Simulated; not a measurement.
# Si: single-point calculation

The run: single-point calculation of Si (Fddd, 2 atoms in the cell). Method and program: DFT, PBE, plane waves, PAW, no spin polarisation.

The structure derives from an entry of the Crystallography Open Database. Some settings of this run were made unusual or wrong on purpose. Figures and captions count atoms from 1; the log counts them from 0 in places.

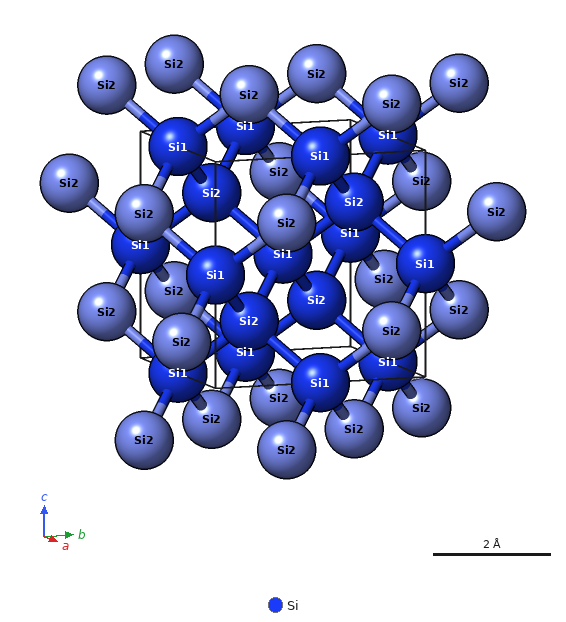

Fig. 1: The structure (ball-and-stick view of the cell 4 times as large as that of the calculation, set on its symmetry axes, seen slightly off an axis; neighbours outside the cell are drawn fainter; atoms are numbered from 1 in the order of the input).

Input:
```yaml
crystal:
  lattice:
    - [0.0, 1.86655641, 1.91441683]
    - [1.96227726, 0.0, 1.91441683]
    - [1.96227726, 1.86655641, 0.0]
  atoms:
    - { symbol: Si, position: [0.5, 0.5, 0.5] }
    - { symbol: Si, position: [0.75, 0.75, 0.75] }
basis:
  ecutwfc: 420
kpoints:
  mp_grid: { grid: [8, 8, 8] }
hamiltonian:
  xc: pbe
scf:
  occupations: { method: gaussian, width: 0.05 }
  max_iter: 50
output:
  forces: true
  eigenvalues: true
  stress: true
```

Hardware: 1 thread of Arm Neoverse V2, 24 GiB of memory available, shared host.

Command:
```bash
dft run input.yaml --threads 1 --pin off --max-ram 2560MiB --backend cpu --events-out ev --progress --plain --runs-dir out
```

What the program printed:
```
Engine: dft, aarch64-unknown-linux-gnu
Pseudopotentials: kind: paw
Pseudopotential: Si, paw, valence charge 4, recommended cutoff 420 eV (normal), Si.paw
Functional definition: PBE
  parameter kappa = 0.804
  parameter beta = 0.06672455060314922
  exchange = pbe_x(kappa = kappa, mu = beta*pi^2/3)
  correlation = pbe_c(beta = beta)
Crystal: 2 atoms, lattice volume = 14.024 Å³
Basis set: ecut = 420 eV, 275 PW (Γ), exchange–correlation on 36×40×40 points (8 copies of the dense FFT grid, shifted against one another)
Bands: 8, of which v1, the nominal top of the filled ones, is band 4 counted from 1 (3 counted from 0)
Symmetry: 8 space group operations
Space group: Fddd (ITA 70), of the structure as read, at distance tolerance 2.4e-5 Å
k-points: 95 of 512
Non-local potential: Si, projectors of the file, l = 0: 2, l = 1: 2, l = 2: 2
PAW form: soft (Blöchl's): semilocal exchange-correlation on the pseudo side does not see the compensation charge
PAW one-centre angular grid: Si, 110 points (default); XC on 64 Gauss nodes
Initial density: superposition of atomic densities (neutral atoms: chi_scale 0, normalization atom), corrected by the library's trained network
Initial wavefunctions: pseudopotential atomic-orbital guess
Functional: x = pbe(κ = 0.804, μ = 0.2195149727645171), c = pbe(β = 0.06672455060314922)
SCF iter   1: F=—  HF=-1246.481066 eV  |F-HF|=—  |Δ(HF+E_count)|=         —  Δρ=2.94e-2  dr2=8.92e-2  ethr=1.77e-3  ⟨swp⟩=6.1  Hψ=6898  notcnv=0
preconditioner: auto → none  [insulator: Δε(μ)=0.112 eV  Ē_g=14.905 eV  σ=0.050 eV  W_gap=0.62  n_scr=0 (ndim 8)  ℏωp=28.0 eV  f_vac=0.000  D(μ)=0.35/eV (n_scr^D=0)  ε∞_Penn≈4.5]
SCF iter   2: F=—  HF=-1246.422468 eV  |F-HF|=—  |Δ(HF+E_count)|=   5.86e-2  Δρ=1.33e-2  dr2=1.34e-2  ethr=1.11e-3  ⟨swp⟩=2.0  Hψ=1881  notcnv=0  defer=14
SCF iter   3: F=—  HF=-1246.409636 eV  |F-HF|=—  |Δ(HF+E_count)|=   1.28e-2  Δρ=1.43e-3  dr2=8.01e-5  ethr=1.68e-4  ⟨swp⟩=2.3  Hψ=1486  notcnv=0  defer=14
SCF iter   4: F=—  HF=-1246.409622 eV  |F-HF|=—  |Δ(HF+E_count)|=   1.40e-5  Δρ=9.89e-5  dr2=4.53e-7  ethr=1.00e-6  ⟨swp⟩=2.7  Hψ=1128  notcnv=0  defer=14
iter 5 did not close the SCF: its close was put off for the readings that it lacked (scf_convergence_deferred on its scf_iter line)
SCF iter   5: F=-1246.409623 eV  HF=-1246.409623 eV  |F-HF|=1.15e-9  |Δ(HF+E_count)|=   7.64e-7  Δρ=5.47e-6  dr2=1.94e-9  ethr=5.66e-9  ⟨swp⟩=2.4  Hψ=1135  notcnv=0  defer=14
SCF iter   6: F=-1246.409623 eV  HF=-1246.409623 eV  |F-HF|=4.77e-12  |Δ(HF+E_count)|=  4.01e-10  Δρ=5.64e-7  dr2=1.18e-11  ethr=2.42e-11  ⟨swp⟩=2.7  Hψ=3080  notcnv=0
SCF 1 converged in 6 iterations: F = -1246.409623 eV  dr2 = 1.18e-11
  greatest PAW one-centre occupation: 0.913 electrons in one spin orbital (limit 2), on the Si atom at site 1 (counted from 0), in its partial waves of l = 0
SCF converged after 6 iterations
Free energy (F): -1246.409623 eV
Harris-Foulkes:  -1246.409623 eV  (|F-HF|=4.77e-12)
Internal energy: -1246.409042 eV  (E = F + TS)
E sigma→0 (E₀):  -1246.409332 eV
Entropy (-TS):   -0.000581 eV (-0.290 meV/atom)
Fermi energy:    22.660026 eV
--- Per-component energies (eV) ---
  E_band       = 114.880075
  E_kinetic    = 136.446535
  E_local      = 14.977437  (includes V_loc(G=0)·N_el)
  E_nonlocal   = 87.004142
  E_hartree    = 3.457941
  E_xc         = -133.081230
  E_vxc        = -121.873408  (∫ρ·V_xc dr)
  E_paw        = -1030.911005  (= ΣΔE_a)
  E_vpaw       = -8.590531  (= ΣTr[D̂ρ^β])
  E_aug_tail   = 0.000015  (compensation charges beyond the density's cutoff)
  E_ewald      = -324.302876
  E_smearing   = -0.000581  (= −TS)
  E_closure    = -0.000000  (closes the sum)
  Σ components = -1246.409623   (vs F -1246.409623, Δ=0.00e0)
--- Forces (eV/Å), atoms counted from 1 ---
  atom   1  Si     0.00000000     0.00000000     0.00000000
  atom   2  Si     0.00000000     0.00000000     0.00000000
  max |Σ_I F_I| component: 0.00e0 eV/Å
--- Stress (GPa, compression-positive) ---
      715.573107       0.000000       0.000000
        0.000000     653.476305       0.000000
        0.000000       0.000000     680.323126
  P = ⅓ Tr σ = 683.1242 GPa (6831.242 kbar)
--- Band table (eV; the first three rows and the last of 95) ---
  k-point 0: bands = ["1.2959", "23.9683", "24.1928", "24.3719", "26.2988", "26.3869", "26.4660", "30.1691"]
  k-point 1: bands = ["1.7509", "20.9231", "23.2296", "23.6441", "27.4312", "27.5987", "28.0092", "29.4025"]
  k-point 2: bands = ["3.1036", "16.3906", "22.3674", "23.0324", "26.3670", "27.5864", "28.8548", "31.2031"]
  k-point 94: bands = ["10.5717", "10.5717", "17.8195", "17.8195", "20.9837", "20.9837", "38.6884", "38.6884"]
```

What the run reported:

| quantity | value |
| --- | --- |
| outcome | converged |
| space group (tolerance 0.01 Å) | Fddd (70) |
| electrons treated | 8 |
| free energy | −1246.4096 eV |
| Fermi energy | 22.660 eV |
| gap on the k-point mesh | none (metallic) |
| pressure | 683.12 GPa |
| largest force (length of the vector) | under 0.001 eV/Å |
| wall time | 0.86 s |
| peak memory | 0.25 GiB |

This input holds a deliberate fault: a lattice far too small (`crystal.lattice`). The atoms are squeezed together and the pressure is enormous. The run converged all the same; its numbers are those of the faulty input and shouldn't be used.
